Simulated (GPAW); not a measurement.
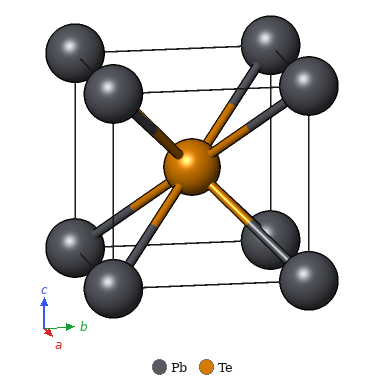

System: TePb, space group Pm-3m (No. 221). The picture shows the conventional cell.

The given structure:
```
CELL_PARAMETERS angstrom
4.00229 0.00000 0.00000
0.00000 4.00229 0.00000
0.00000 0.00000 4.00229
ATOMIC_POSITIONS crystal
Pb 0.00000 0.00000 0.00000
Te 0.50000 0.50000 0.50000
```

Computed with GPAW 26.7.0: PAW DFT in plane waves, on a grid or in atomic orbitals, no spin polarisation; energies at scaled volumes of the given cell, shape and fractions fixed, counted from the fit's minimum, third-order Birch-Murnaghan fit. Level: PBE.

k mesh 6×6×6; occupations Fermi–Dirac; smearing width 0.05 eV; potentials PAW data sets made by gpaw setup for the functional; wave cutoff 600 eV; program settings basis pw.

Predict the energy and pressure against volume. The volume takes the values 30.13, 30.77, 31.41, 32.05, 32.70, 33.34, 33.98 Å³/atom.

A third-order Birch–Murnaghan fit gives V0 = 31.57 Å³/atom, B0 = 42.5 GPa and B′ = 4.7. The energy is 9.56 meV/atom at volume 30.13 Å³/atom and 21.15 meV/atom at 33.98 Å³/atom; the lowest computed point is at volume 31.41 Å³/atom (0.11 meV/atom). The pressure falls from 2.20 GPa at volume 30.13 Å³/atom to −2.63 GPa at 33.98 Å³/atom, and changes sign near 31.57 Å³/atom.

```tsv
volume (Å³/atom)	energy (meV/atom)	pressure (GPa)
30.13	9.56	2.20
30.77	2.85	1.16
31.41	0.11	0.21
32.05	0.94	-0.63
32.70	4.95	-1.38
33.34	11.80	-2.04
33.98	21.15	-2.63
```

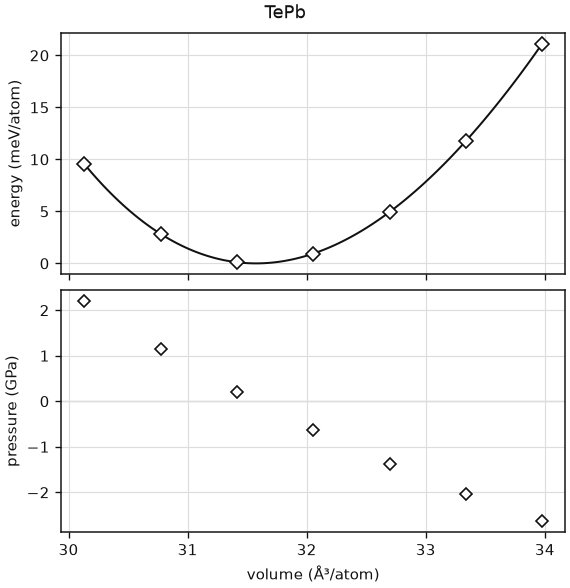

Limits of the calculation: spin-orbit coupling left out, heavy elements.

The PBE equation of state behind this (2 atoms in its input) needed 1.7 min (wall time) on one thread of Arm Neoverse V1. The host was shared with other jobs.
